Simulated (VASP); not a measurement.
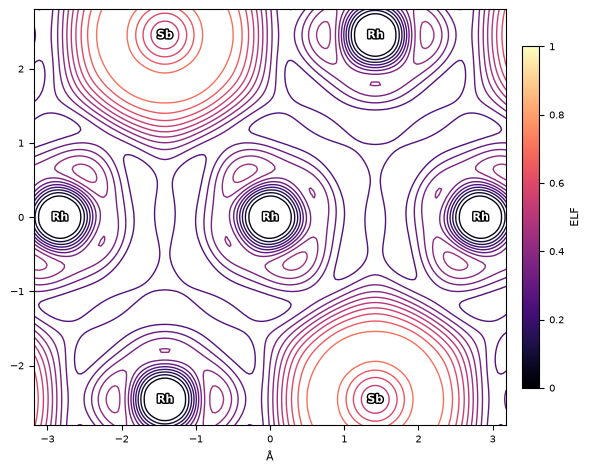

Figure. SbRh₃. Electron localisation function on the (111) plane of the conventional cell.

Space group Pm-3m; a structure from a database of computed crystals, not necessarily the ambient phase; changed on purpose from its base cell (functional r2SCAN, strained and moved within the space group); computed pressure about −12 GPa in this cell.

Theory: Kohn-Sham DFT of a periodic cell, r2SCAN, VASP PAW PBE potentials, recommended in VASP.

In a PAW calculation such maps are meaningful between the atoms, not at the nuclei.

Q: Describe what can be read from this map.

A: The section cuts through Sb and Rh sites. Sb–Rh (2.84 Å): the ELF is about 0.35 at the midpoint: no localised pair shows between them. Rh–Rh (2.84 Å): the ELF is about 0.30 at the midpoint; no shared electron pair shows on this line.

The r2SCAN single point behind this (4 atoms in its input) took 4.3 min on one MPI rank of Intel Xeon Platinum 8488C (Sapphire Rapids). Command: `mpirun -np 1 vasp_std > vasp.out`. The host was shared with other jobs.
